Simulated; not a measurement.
**BH₃O (triplet): SPW92, PBE, r2SCAN over a scan of the distance B1–H4 along a hydrogen transfer, cc-pVDZ**

Aim: run BH₃O (triplet) with these functionals over a scan of the distance B1–H4 along a hydrogen transfer, and hold them against the top wave-function level at the same points.

Method: cc-pVDZ, all electrons in the functionals; program: unnamed code, Gaussian basis.

Plan: SPW92, PBE, r2SCAN, at 1.110 Å; 1.194 Å; 1.241 Å; 1.288 Å; 1.336 Å; 1.383 Å; 1.431 Å; 1.478 Å; 1.526 Å.

17 further runs of the same task are left out: 9 for a known fault of the program, 2 for a mislabelled method, 5 that didn't finish, 1 set aside as unsound or not needed.

## (1) The geometry

The geometry derives from fragments relaxed apart (PBE0/def2-TZVP) and kept rigid, so it is no stationary point. A hydrogen atom is moved between rigid fragments.

5 atoms, charge 0, spin multiplicity 3.

Atoms are counted from 1 here; the program's logs count them from 0.

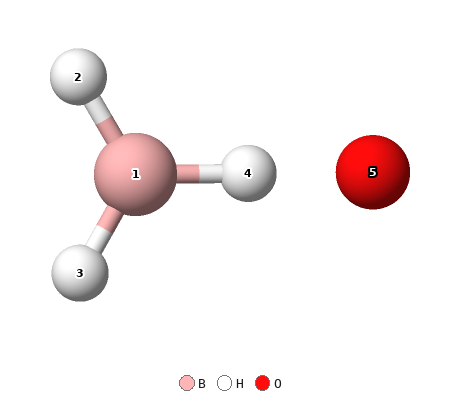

The geometry (boron pink, hydrogen white, oxygen red); atoms are numbered from 1 in the order of the file.

No dispersion term is added.

The geometry shown and the zero of energy belong to the point 1.194 Å. The yardstick, UCCSDT(Q), and other wave-function levels (R restricted, U unrestricted, valence and pair active spaces) come from earlier runs.

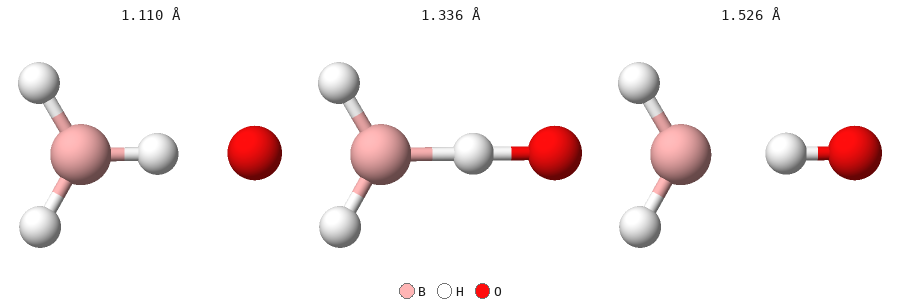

Three points of the scan; sticks are drawn by distance.

## (2) SPW92, 1.110 Å

in.yaml reads:

```yaml
crystal:
  periodic: [false, false, false]
  atoms:
    - {symbol: B, position_ang: [-1.346453, 0.000000, 0.000000]}
    - {symbol: H, position_ang: [-1.943186, 1.033571, 0.000000]}
    - {symbol: H, position_ang: [-1.943186, -1.033571, 0.000000]}
    - {symbol: H, position_ang: [-0.236453, 0.000000, 0.000000]}
    - {symbol: O, position_ang: [1.169547, 0.000000, 0.000000]}
basis:
  gaussian: {orbitals: cc-pVDZ}
magnetization: {spin_polarized: true, initial_magnetization: 2}
hamiltonian: {xc: {name: SPW92}}
```

Started as:

```bash
dft run in.yaml --threads 1 --pin off --events-out ev --progress --plain --max-ram 2393MiB
```

The log of the run, shortened:

```text
Functional definition: SPW92
  name "SPW92"
  cite "Dirac, Proc. Camb. Phil. Soc. 26, 376 (1930) doi:10.1017/S0305004100016108"
  cite "Slater, Phys. Rev. 81, 385 (1951) doi:10.1103/PhysRev.81.385"
  cite "Perdew & Wang, Phys. Rev. B 45, 13244 (1992) doi:10.1103/PhysRevB.45.13244"
[...]
463 factors; their error is unknown
[...]
mean field -2741.76534137 eV, -100.7580178601 hartree, gradient 2.9e-6 eV, S^2 2.008327; 4 other end points of the search recorded, 0 dependent functions left out
reference -2741.76536416 eV, -100.7580186975 hartree; 9, 7 occupied and 34, 36 virtual orbitals, 463 factors
Total energy: -2741.76536416 eV, -100.7580186975 hartree
```

It took 0.96 s on 1 thread of Arm Neoverse V2, shared host.

From the report: ⟨S²⟩ of the determinant 2.008 (pure triplet: 2.00).

## (3) SPW92, 1.194 Å

in.yaml reads:

```yaml
crystal:
  periodic: [false, false, false]
  atoms:
    - {symbol: B, position_ang: [-1.349272, 0.000000, 0.000000]}
    - {symbol: H, position_ang: [-1.946006, 1.033571, 0.000000]}
    - {symbol: H, position_ang: [-1.946006, -1.033571, 0.000000]}
    - {symbol: H, position_ang: [-0.155807, 0.000000, 0.000000]}
    - {symbol: O, position_ang: [1.166728, 0.000000, 0.000000]}
basis:
  gaussian: {orbitals: cc-pVDZ}
magnetization: {spin_polarized: true, initial_magnetization: 2}
hamiltonian: {xc: {name: SPW92}}
```

Launched as before.

The log of the run, shortened:

```text
Functional definition: SPW92
  name "SPW92"
  cite "Dirac, Proc. Camb. Phil. Soc. 26, 376 (1930) doi:10.1017/S0305004100016108"
  cite "Slater, Phys. Rev. 81, 385 (1951) doi:10.1103/PhysRev.81.385"
  cite "Perdew & Wang, Phys. Rev. B 45, 13244 (1992) doi:10.1103/PhysRevB.45.13244"
[...]
463 factors; their error is unknown
[...]
mean field -2742.01004423 eV, -100.7670105241 hartree, gradient 2.9e-6 eV, S^2 2.007989; 7 other end points of the search recorded, 0 dependent functions left out
reference -2742.01006702 eV, -100.7670113620 hartree; 9, 7 occupied and 34, 36 virtual orbitals, 463 factors
Total energy: -2742.01006702 eV, -100.7670113620 hartree
```

Wall time 1.3 s (1 thread of Arm Neoverse V2, shared host).

From the report: ⟨S²⟩ of the determinant 2.008 (pure triplet: 2.00).

## (4) SPW92, 1.241 Å

in.yaml reads:

```yaml
crystal:
  periodic: [false, false, false]
  atoms:
    - {symbol: B, position_ang: [-1.350878, 0.000000, 0.000000]}
    - {symbol: H, position_ang: [-1.947612, 1.033571, 0.000000]}
    - {symbol: H, position_ang: [-1.947612, -1.033571, 0.000000]}
    - {symbol: H, position_ang: [-0.109878, 0.000000, 0.000000]}
    - {symbol: O, position_ang: [1.165122, 0.000000, 0.000000]}
basis:
  gaussian: {orbitals: cc-pVDZ}
magnetization: {spin_polarized: true, initial_magnetization: 2}
hamiltonian: {xc: {name: SPW92}}
```

The command is unchanged.

The log of the run, shortened:

```text
Functional definition: SPW92
  name "SPW92"
  cite "Dirac, Proc. Camb. Phil. Soc. 26, 376 (1930) doi:10.1017/S0305004100016108"
  cite "Slater, Phys. Rev. 81, 385 (1951) doi:10.1103/PhysRev.81.385"
  cite "Perdew & Wang, Phys. Rev. B 45, 13244 (1992) doi:10.1103/PhysRevB.45.13244"
[...]
463 factors; their error is unknown
[...]
mean field -2742.08321786 eV, -100.7696996055 hartree, gradient 3.4e-6 eV, S^2 2.007531; 7 other end points of the search recorded, 0 dependent functions left out
reference -2742.08324068 eV, -100.7697004442 hartree; 9, 7 occupied and 34, 36 virtual orbitals, 463 factors
Total energy: -2742.08324068 eV, -100.7697004442 hartree
```

Wall time 1.2 s (1 thread of Arm Neoverse V2, shared host).

From the report: ⟨S²⟩ of the determinant 2.008 (pure triplet: 2.00).

From 1.194 Å: -7.1 kJ/mol.

## (5) SPW92, 1.288 Å

in.yaml reads:

```yaml
crystal:
  periodic: [false, false, false]
  atoms:
    - {symbol: B, position_ang: [-1.352466, 0.000000, 0.000000]}
    - {symbol: H, position_ang: [-1.949200, 1.033571, 0.000000]}
    - {symbol: H, position_ang: [-1.949200, -1.033571, 0.000000]}
    - {symbol: H, position_ang: [-0.064466, 0.000000, 0.000000]}
    - {symbol: O, position_ang: [1.163534, 0.000000, 0.000000]}
basis:
  gaussian: {orbitals: cc-pVDZ}
magnetization: {spin_polarized: true, initial_magnetization: 2}
hamiltonian: {xc: {name: SPW92}}
```

Launched as before.

The log of the run, shortened:

```text
Functional definition: SPW92
  name "SPW92"
  cite "Dirac, Proc. Camb. Phil. Soc. 26, 376 (1930) doi:10.1017/S0305004100016108"
  cite "Slater, Phys. Rev. 81, 385 (1951) doi:10.1103/PhysRev.81.385"
  cite "Perdew & Wang, Phys. Rev. B 45, 13244 (1992) doi:10.1103/PhysRevB.45.13244"
[...]
463 factors; their error is unknown
[...]
mean field -2742.12488373 eV, -100.7712307979 hartree, gradient 9.0e-7 eV, S^2 2.006909; 10 other end points of the search recorded, 0 dependent functions left out
reference -2742.12490657 eV, -100.7712316375 hartree; 9, 7 occupied and 34, 36 virtual orbitals, 463 factors
Total energy: -2742.12490657 eV, -100.7712316375 hartree
```

Wall time 1.6 s (1 thread of Arm Neoverse V2, shared host).

From the report: ⟨S²⟩ of the determinant 2.007 (pure triplet: 2.00).

From 1.194 Å: -11.1 kJ/mol.

## (6) SPW92, 1.336 Å

in.yaml reads:

```yaml
crystal:
  periodic: [false, false, false]
  atoms:
    - {symbol: B, position_ang: [-1.354088, 0.000000, 0.000000]}
    - {symbol: H, position_ang: [-1.950821, 1.033571, 0.000000]}
    - {symbol: H, position_ang: [-1.950821, -1.033571, 0.000000]}
    - {symbol: H, position_ang: [-0.018088, 0.000000, 0.000000]}
    - {symbol: O, position_ang: [1.161912, 0.000000, 0.000000]}
basis:
  gaussian: {orbitals: cc-pVDZ}
magnetization: {spin_polarized: true, initial_magnetization: 2}
hamiltonian: {xc: {name: SPW92}}
```

Same command.

The log of the run, shortened:

```text
Functional definition: SPW92
  name "SPW92"
  cite "Dirac, Proc. Camb. Phil. Soc. 26, 376 (1930) doi:10.1017/S0305004100016108"
  cite "Slater, Phys. Rev. 81, 385 (1951) doi:10.1103/PhysRev.81.385"
  cite "Perdew & Wang, Phys. Rev. B 45, 13244 (1992) doi:10.1103/PhysRevB.45.13244"
[...]
463 factors; their error is unknown
[...]
mean field -2742.14473505 eV, -100.7719603207 hartree, gradient 4.5e-6 eV, S^2 2.006151; 10 other end points of the search recorded, 0 dependent functions left out
reference -2742.14475792 eV, -100.7719611612 hartree; 9, 7 occupied and 34, 36 virtual orbitals, 463 factors
Total energy: -2742.14475792 eV, -100.7719611612 hartree
```

Wall time 1.5 s (1 thread of Arm Neoverse V2, shared host).

From the report: ⟨S²⟩ of the determinant 2.006 (pure triplet: 2.00).

From 1.194 Å: -13.0 kJ/mol.

## (7) SPW92, 1.383 Å

in.yaml reads:

```yaml
crystal:
  periodic: [false, false, false]
  atoms:
    - {symbol: B, position_ang: [-1.355676, 0.000000, 0.000000]}
    - {symbol: H, position_ang: [-1.952409, 1.033571, 0.000000]}
    - {symbol: H, position_ang: [-1.952409, -1.033571, 0.000000]}
    - {symbol: H, position_ang: [0.027324, 0.000000, 0.000000]}
    - {symbol: O, position_ang: [1.160324, 0.000000, 0.000000]}
basis:
  gaussian: {orbitals: cc-pVDZ}
magnetization: {spin_polarized: true, initial_magnetization: 2}
hamiltonian: {xc: {name: SPW92}}
```

The command is unchanged.

The log of the run, shortened:

```text
Functional definition: SPW92
  name "SPW92"
  cite "Dirac, Proc. Camb. Phil. Soc. 26, 376 (1930) doi:10.1017/S0305004100016108"
  cite "Slater, Phys. Rev. 81, 385 (1951) doi:10.1103/PhysRev.81.385"
  cite "Perdew & Wang, Phys. Rev. B 45, 13244 (1992) doi:10.1103/PhysRevB.45.13244"
[...]
463 factors; their error is unknown
[...]
mean field -2742.14575327 eV, -100.7719977397 hartree, gradient 1.3e-6 eV, S^2 2.005360; 10 other end points of the search recorded, 0 dependent functions left out
reference -2742.14577616 eV, -100.7719985807 hartree; 9, 7 occupied and 34, 36 virtual orbitals, 463 factors
Total energy: -2742.14577616 eV, -100.7719985807 hartree
```

Run time: 1.4 s. Hardware: 1 thread of Arm Neoverse V2, shared host.

From the report: ⟨S²⟩ of the determinant 2.005 (pure triplet: 2.00).

From 1.194 Å: -13.1 kJ/mol.

## (8) SPW92, 1.431 Å

in.yaml reads:

```yaml
crystal:
  periodic: [false, false, false]
  atoms:
    - {symbol: B, position_ang: [-1.357297, 0.000000, 0.000000]}
    - {symbol: H, position_ang: [-1.954031, 1.033571, 0.000000]}
    - {symbol: H, position_ang: [-1.954031, -1.033571, 0.000000]}
    - {symbol: H, position_ang: [0.073703, 0.000000, 0.000000]}
    - {symbol: O, position_ang: [1.158703, 0.000000, 0.000000]}
basis:
  gaussian: {orbitals: cc-pVDZ}
magnetization: {spin_polarized: true, initial_magnetization: 2}
hamiltonian: {xc: {name: SPW92}}
```

Same command.

The log of the run, shortened:

```text
Functional definition: SPW92
  name "SPW92"
  cite "Dirac, Proc. Camb. Phil. Soc. 26, 376 (1930) doi:10.1017/S0305004100016108"
  cite "Slater, Phys. Rev. 81, 385 (1951) doi:10.1103/PhysRev.81.385"
  cite "Perdew & Wang, Phys. Rev. B 45, 13244 (1992) doi:10.1103/PhysRevB.45.13244"
[...]
463 factors; their error is unknown
[...]
mean field -2742.12590645 eV, -100.7712683825 hartree, gradient 2.3e-6 eV, S^2 2.004577; 10 other end points of the search recorded, 0 dependent functions left out
reference -2742.12592935 eV, -100.7712692238 hartree; 9, 7 occupied and 34, 36 virtual orbitals, 463 factors
Total energy: -2742.12592935 eV, -100.7712692238 hartree
```

It took 1.7 s on 1 thread of Arm Neoverse V2, shared host.

From the report: ⟨S²⟩ of the determinant 2.005 (pure triplet: 2.00).

From 1.194 Å: -11.2 kJ/mol.

## (9) SPW92, 1.478 Å

in.yaml reads:

```yaml
crystal:
  periodic: [false, false, false]
  atoms:
    - {symbol: B, position_ang: [-1.358885, 0.000000, 0.000000]}
    - {symbol: H, position_ang: [-1.955619, 1.033571, 0.000000]}
    - {symbol: H, position_ang: [-1.955619, -1.033571, 0.000000]}
    - {symbol: H, position_ang: [0.119115, 0.000000, 0.000000]}
    - {symbol: O, position_ang: [1.157115, 0.000000, 0.000000]}
basis:
  gaussian: {orbitals: cc-pVDZ}
magnetization: {spin_polarized: true, initial_magnetization: 2}
hamiltonian: {xc: {name: SPW92}}
```

Launched as before.

The log of the run, shortened:

```text
Functional definition: SPW92
  name "SPW92"
  cite "Dirac, Proc. Camb. Phil. Soc. 26, 376 (1930) doi:10.1017/S0305004100016108"
  cite "Slater, Phys. Rev. 81, 385 (1951) doi:10.1103/PhysRev.81.385"
  cite "Perdew & Wang, Phys. Rev. B 45, 13244 (1992) doi:10.1103/PhysRevB.45.13244"
[...]
463 factors; their error is unknown
[...]
mean field -2742.07697924 eV, -100.7694703405 hartree, gradient 7.7e-6 eV, S^2 2.003893; 10 other end points of the search recorded, 0 dependent functions left out
reference -2742.07700213 eV, -100.7694711816 hartree; 9, 7 occupied and 34, 36 virtual orbitals, 463 factors
Total energy: -2742.07700213 eV, -100.7694711816 hartree
```

Wall time 1.7 s (1 thread of Arm Neoverse V2, shared host).

From the report: ⟨S²⟩ of the determinant 2.004 (pure triplet: 2.00).

From 1.194 Å: -6.5 kJ/mol.

## (10) SPW92, 1.526 Å

in.yaml reads:

```yaml
crystal:
  periodic: [false, false, false]
  atoms:
    - {symbol: B, position_ang: [-1.360507, 0.000000, 0.000000]}
    - {symbol: H, position_ang: [-1.957240, 1.033571, 0.000000]}
    - {symbol: H, position_ang: [-1.957240, -1.033571, 0.000000]}
    - {symbol: H, position_ang: [0.165493, 0.000000, 0.000000]}
    - {symbol: O, position_ang: [1.155493, 0.000000, 0.000000]}
basis:
  gaussian: {orbitals: cc-pVDZ}
magnetization: {spin_polarized: true, initial_magnetization: 2}
hamiltonian: {xc: {name: SPW92}}
```

Same command.

The log of the run, shortened:

```text
Functional definition: SPW92
  name "SPW92"
  cite "Dirac, Proc. Camb. Phil. Soc. 26, 376 (1930) doi:10.1017/S0305004100016108"
  cite "Slater, Phys. Rev. 81, 385 (1951) doi:10.1103/PhysRev.81.385"
  cite "Perdew & Wang, Phys. Rev. B 45, 13244 (1992) doi:10.1103/PhysRevB.45.13244"
[...]
463 factors; their error is unknown
[...]
mean field -2741.97900153 eV, -100.7658697262 hartree, gradient 7.9e-6 eV, S^2 2.003314; 10 other end points of the search recorded, 0 dependent functions left out
reference -2741.97902440 eV, -100.7658705667 hartree; 9, 7 occupied and 34, 36 virtual orbitals, 463 factors
Total energy: -2741.97902440 eV, -100.7658705667 hartree
```

It took 1.7 s on 1 thread of Arm Neoverse V2, shared host.

From the report: ⟨S²⟩ of the determinant 2.003 (pure triplet: 2.00).

From 1.194 Å: +3.0 kJ/mol.

## (11) PBE, 1.110 Å

in.yaml reads:

```yaml
crystal:
  periodic: [false, false, false]
  atoms:
    - {symbol: B, position_ang: [-1.346453, 0.000000, 0.000000]}
    - {symbol: H, position_ang: [-1.943186, 1.033571, 0.000000]}
    - {symbol: H, position_ang: [-1.943186, -1.033571, 0.000000]}
    - {symbol: H, position_ang: [-0.236453, 0.000000, 0.000000]}
    - {symbol: O, position_ang: [1.169547, 0.000000, 0.000000]}
basis:
  gaussian: {orbitals: cc-pVDZ}
magnetization: {spin_polarized: true, initial_magnetization: 2}
hamiltonian: {xc: {name: PBE}}
output: {orbitals: {seedname: orbitals}}
```

The command is unchanged.

The log of the run, shortened:

```text
Functional definition: PBE
  name "PBE"
  cite "Perdew, Burke & Ernzerhof, Phys. Rev. Lett. 77, 3865 (1996) doi:10.1103/PhysRevLett.77.3865"
  parent pbe
[...]
463 factors; their error is unknown
[...]
mean field -2762.37980803 eV, -101.5155855368 hartree, gradient 1.8e-6 eV, S^2 2.004803; 4 other end points of the search recorded, 0 dependent functions left out
reference -2762.37983237 eV, -101.5155864314 hartree; 9, 7 occupied and 34, 36 virtual orbitals, 463 factors
Total energy: -2762.37983237 eV, -101.5155864314 hartree
```

Wall time 2.6 s (1 thread of Arm Neoverse V2, shared host).

From the report: ⟨S²⟩ of the determinant 2.005 (pure triplet: 2.00).

## (12) PBE, 1.194 Å

in.yaml reads:

```yaml
crystal:
  periodic: [false, false, false]
  atoms:
    - {symbol: B, position_ang: [-1.349272, 0.000000, 0.000000]}
    - {symbol: H, position_ang: [-1.946006, 1.033571, 0.000000]}
    - {symbol: H, position_ang: [-1.946006, -1.033571, 0.000000]}
    - {symbol: H, position_ang: [-0.155807, 0.000000, 0.000000]}
    - {symbol: O, position_ang: [1.166728, 0.000000, 0.000000]}
basis:
  gaussian: {orbitals: cc-pVDZ}
magnetization: {spin_polarized: true, initial_magnetization: 2}
hamiltonian: {xc: {name: PBE}}
output: {orbitals: {seedname: orbitals}}
```

Same command.

The log of the run, shortened:

```text
Functional definition: PBE
  name "PBE"
  cite "Perdew, Burke & Ernzerhof, Phys. Rev. Lett. 77, 3865 (1996) doi:10.1103/PhysRevLett.77.3865"
  parent pbe
[...]
463 factors; their error is unknown
[...]
mean field -2762.58387326 eV, -101.5230847956 hartree, gradient 2.1e-6 eV, S^2 2.005051; 4 other end points of the search recorded, 0 dependent functions left out
reference -2762.58389758 eV, -101.5230856894 hartree; 9, 7 occupied and 34, 36 virtual orbitals, 463 factors
Total energy: -2762.58389758 eV, -101.5230856894 hartree
```

Wall time 2.5 s (1 thread of Arm Neoverse V2, shared host).

From the report: ⟨S²⟩ of the determinant 2.005 (pure triplet: 2.00).

(Part 1 of 3 ends here.)
